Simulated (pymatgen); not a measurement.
# Na₂MgPb: X-ray and neutron lines compared

Na₂MgPb in the hexagonal space group P6₃/mmc; a = 5.110 Å and c = 10.171 Å. The two patterns below are simulations from the same structure, for X-rays of 1.2398 Å and neutrons of 1.225 Å (without magnetic scattering). The axis d doesn’t depend on the wavelength, so lines of the same planes stand at the same place.

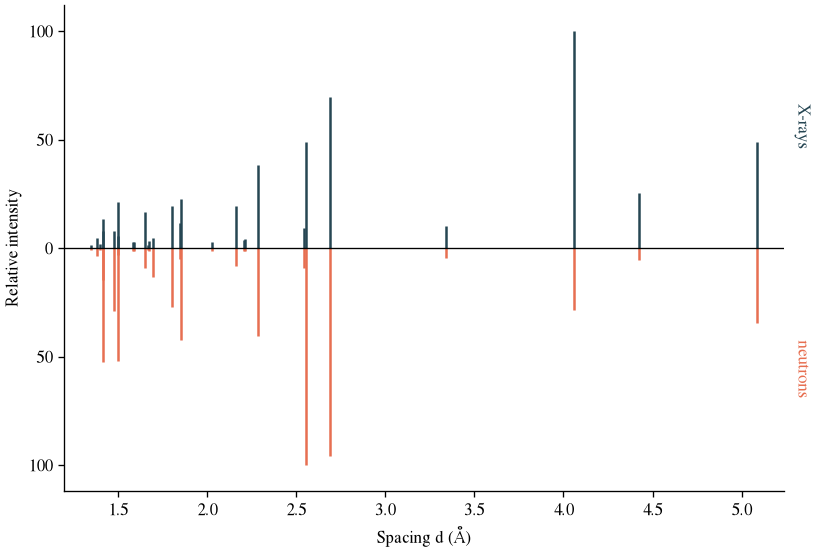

In the range that both cover, (101) (d = 4.058 Å) is the strongest line with X-rays and (110) (d = 2.555 Å) with neutrons. (110) goes from 49 % with X-rays to 100 % with neutrons. (101) goes from 100 % with X-rays to 29 % with neutrons. X-rays scatter from electrons, so Pb with 82 of them outweighs Na with 11, and the atoms' scattering falls off towards small d. Neutrons scatter from nuclei, without such a fall-off, and with scattering lengths that have nothing to do with the number of electrons: 9.4 fm for Pb, 5.4 fm for Mg and 3.6 fm for Na. The X-ray pattern was computed with B factors of 0.9 to 1.5 Å², the neutron pattern with B factors of 1.0 to 1.8 Å². Both patterns are scaled to their strongest line in the range shown; lines under about 0.5 % are missing.

Run times and hardware (pymatgen, Na2MgPb), all on 1 thread of Arm Neoverse V2, shared host:

| run | wall time |
| --- | --- |
| X-ray powder pattern | 1.2 s |
| neutron powder pattern | 1.3 s |
